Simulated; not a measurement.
# AlGaH (doublet): from Hartree-Fock to the top rungs at distance Al1–Ga2 = 2.671 Å, 6-31G, part 2 of 2

Gaussian basis; 6-31G, core rule «outside noble gas», up to 19 orbitals frozen.

## (12) CASSCF and NEVPT2, 7 electrons in 9 orbitals

The input, in.yaml:

```yaml
crystal:
  periodic: [false, false, false]
  atoms:
    - {symbol: Al, position_ang: [0.000000, 0.000000, 0.349567]}
    - {symbol: Ga, position_ang: [0.000000, 0.000000, -2.320933]}
    - {symbol: H, position_ang: [0.000000, 0.000000, 1.971367]}
basis:
  gaussian: {orbitals: 6-31G}
magnetization: {spin_polarized: false, initial_magnetization: 1}
correlation: {method: sc_nevpt2, electrons: outside_noble_gas, active_space: {window: {electrons: 7, orbitals: 9}, shells: [{species: Al, l: s, shell: 3}, {species: Al, l: p, shell: 3}, {species: Ga, l: s, shell: 4}, {species: Ga, l: p, shell: 4}, {species: H, l: s, shell: 1}]}}
```

Command:

```
dft run in.yaml --threads 1 --pin off --events-out ev --progress --plain --max-ram 2393MiB
```

The log of the run:

```text
Functional definition: HF
  name "HF"
  cite "Fock, Z. Phys. 61, 126 (1930) doi:10.1007/BF01340294"
  parent pbe
  exchange = exact_x
  correlation = 0
720 factors; integrals over basis functions are off by at most 8.6e-8 eV
mean field evaluation 1: about -58921.3301 eV, gradient 6.4e0 eV
mean field evaluation 2: about -58921.3485 eV, gradient 6.5e0 eV
mean field evaluation 4: about -58921.7764 eV, gradient 1.3e0 eV
mean field evaluation 8: about -58921.7996 eV, gradient 1.9e-1 eV
mean field evaluation 16: about -58921.6354 eV, gradient 2.8e0 eV
mean field evaluation 32: about -58921.8015 eV, gradient 1.2e-1 eV
mean field -58921.80195278 eV, -2165.3362831330 hartree, gradient 1.1e-6 eV, S^2 0.750000; 4 other end points of the search recorded, 0 dependent functions left out
reference -58921.80195278 eV, -2165.3362831330 hartree; 23, 22 occupied and 21, 22 virtual orbitals, 720 factors
state -58923.55064677 eV, -2165.4005464516 hartree
state -58923.55064677 eV, -2165.4005464516 hartree; corrected -58923.93960926 eV, -2165.4148405595 hartree
Total energy: -58923.93960926 eV, -2165.4148405595 hartree
Checks for a lower state left out: starts, orbital_swaps
```

Wall time 3.9 s (1 thread of Arm Neoverse V2, shared host).

From the report: 2,652 determinants; active occupations 1.96, 1.95, 1.90, 0.98, 0.06, 0.05, 0.05, 0.03, 0.02.

## (13) Full CI

The input, in.yaml:

```yaml
crystal:
  periodic: [false, false, false]
  atoms:
    - {symbol: Al, position_ang: [0.000000, 0.000000, 0.349567]}
    - {symbol: Ga, position_ang: [0.000000, 0.000000, -2.320933]}
    - {symbol: H, position_ang: [0.000000, 0.000000, 1.971367]}
basis:
  gaussian: {orbitals: 6-31G}
magnetization: {spin_polarized: false, initial_magnetization: 1}
correlation: {method: fci, electrons: outside_noble_gas}
```

Same command.

The log of the run, cut to the lines that bear on the results:

```text
Functional definition: HF
  name "HF"
  cite "Fock, Z. Phys. 61, 126 (1930) doi:10.1007/BF01340294"
  parent pbe
[...]
720 factors; integrals over basis functions are off by at most 8.6e-8 eV
[...]
mean field -58921.80195278 eV, -2165.3362831330 hartree, gradient 1.1e-6 eV, S^2 0.750000; 4 other end points of the search recorded, 0 dependent functions left out
[...]
19 core orbitals not correlated: weight in the atoms' cores, before any rotation towards them, 0.999 or more for the frozen orbitals, at most 0.000 for the correlated occupied ones
reference -58921.80195278 eV, -2165.3362831330 hartree; 4, 3 occupied and 21, 22 virtual orbitals, 720 factors
state -58924.10522737 eV, -2165.4209269129 hartree
Total energy: -58924.10522737 eV, -2165.4209269129 hartree
```

Run time: 1.9 min. Hardware: 1 thread of Arm Neoverse V2, shared host; peak memory 0.95 GiB.

From the report: 7,273,250 determinants, symmetry B1.

## (14) How many determinants matter

Natural occupations of the FCI state about the gap (report; correlated orbitals 1 to 10): 1.959, 1.942, 1.882, 0.978, 0.069, 0.050, 0.048, 0.025, 0.020, 0.007. The count of effectively unpaired electrons, Σ n²(2 − n)², is 1.11; a single determinant of this spin has 1.

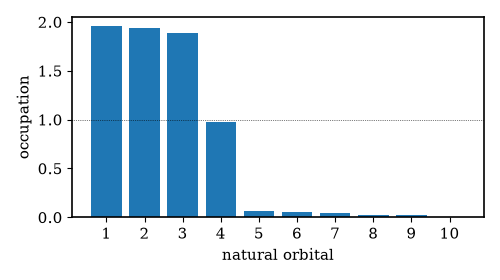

Natural occupations of the FCI state.

## (15) All levels against the top one

The yardstick is full CI for this spin, exact in this basis with these frozen cores. Rows without a time come out of other runs: HF, MP2 and CCSD of CCSD(T), CCSDT of CCSDT(Q), CASSCF and MRCISD of the multireference runs.

Differences are taken before rounding.

| method | energy from the lowest RHF (kJ/mol) | from FCI (kJ/mol) | time |
| --- | --- | --- | --- |
| RHF | 0.0 | +222.2 |  |
| UHF | -2.5 | +219.8 |  |
| RMP2 | -146.6 | +75.6 |  |
| UMP2 | -146.6 | +75.7 |  |
| CISD | -203.0 | +19.3 | 1.1 s |
| RCCSD | -214.0 | +8.3 |  |
| UCCSD | -214.0 | +8.3 |  |
| RCCSD(T) | -219.3 | +2.9 | 2.5 s |
| UCCSD(T) | -219.3 | +2.9 | 4 s |
| BCCD(T) | -219.4 | +2.9 | 2.5 s |
| RCCSDT | -221.8 | +0.5 |  |
| UCCSDT | -221.8 | +0.4 |  |
| RCCSDT(Q) | -222.1 | +0.1 | 5.5 s |
| UCCSDT(Q) | -222.1 | +0.1 | 8 s |
| CASSCF pair | -41.7 | +180.6 |  |
| NEVPT2 pair | -151.5 | +70.7 | 3.1 s |
| CASSCF valence | -168.7 | +53.5 |  |
| NEVPT2 valence | -206.3 | +16.0 | 3.9 s |
| MRCISD valence | -220.8 | +1.4 |  |
| MRCISD+Q valence | -221.9 | +0.3 | 5.5 s |
| FCI | -222.2 | 0 | 1.9 min |

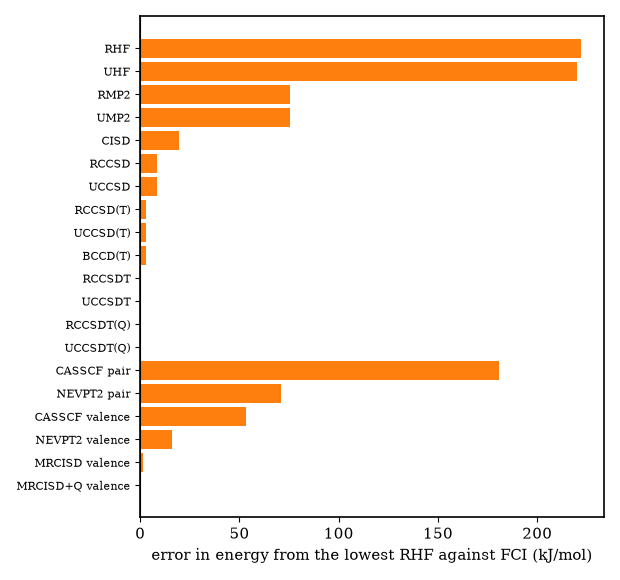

Deviations from FCI, method by method.

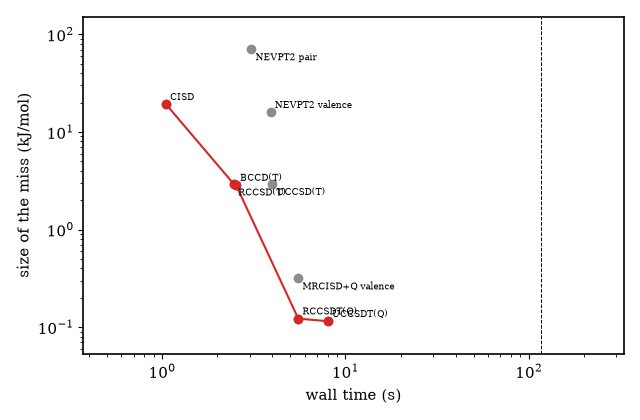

Accuracy for the time spent; red marks the levels that beat every quicker one drawn (of those quicker than the yardstick), and the dashed line is the time of FCI. Times are from a shared host.

Not comparable, so not listed: CASSCF and MRCISD+Q, 3 electrons in 3 orbitals (they don't share determinant, frozen orbitals or solution with the rows shown, or repeat one).

## (16) Outcome

What follows sums up all 2 parts.

| quantity | value |
| --- | --- |
| FCI below the RHF energy | -2.3034 eV |
| RMP2 from FCI | +75.6 kJ/mol |
| UMP2 from FCI | +75.7 kJ/mol |
| RCCSD from FCI | +8.3 kJ/mol |
| RCCSD(T) from FCI | +2.9 kJ/mol |
| UCCSD(T) from FCI | +2.9 kJ/mol |
| RCCSDT(Q) from FCI | +0.1 kJ/mol |
| UCCSDT(Q) from FCI | +0.1 kJ/mol |
| NEVPT2 pair from FCI | +70.7 kJ/mol |
| NEVPT2 valence from FCI | +16.0 kJ/mol |
| MRCISD+Q valence from FCI | +0.3 kJ/mol |
| levels within 1 kcal/mol (43 meV) | RCCSD(T), UCCSD(T), BCCD(T), RCCSDT, UCCSDT, RCCSDT(Q), UCCSDT(Q), MRCISD valence, MRCISD+Q valence |
| T1 diagnostic | 0.021 |
| effectively unpaired electrons | 1.11 |

**Reading.** RCCSD(T) misses by +2.9 kJ/mol, 1.3 % of the correlation energy. One determinant dominates. Of the multireference levels listed MRCISD+Q valence comes nearest in total energy (+0.3 kJ/mol), which doesn't show that its space is the better one. These misses are within one basis, not against nature; the frozen cores of restricted and unrestricted runs differ, which can shift their rows.

UCCSDT(Q) reaches 0.1 kJ/mol from the reference in 8 s, where FCI took 1.9 min; the quickest level in the cost chart, CISD, takes 1.1 s and misses by 19.3 kJ/mol.
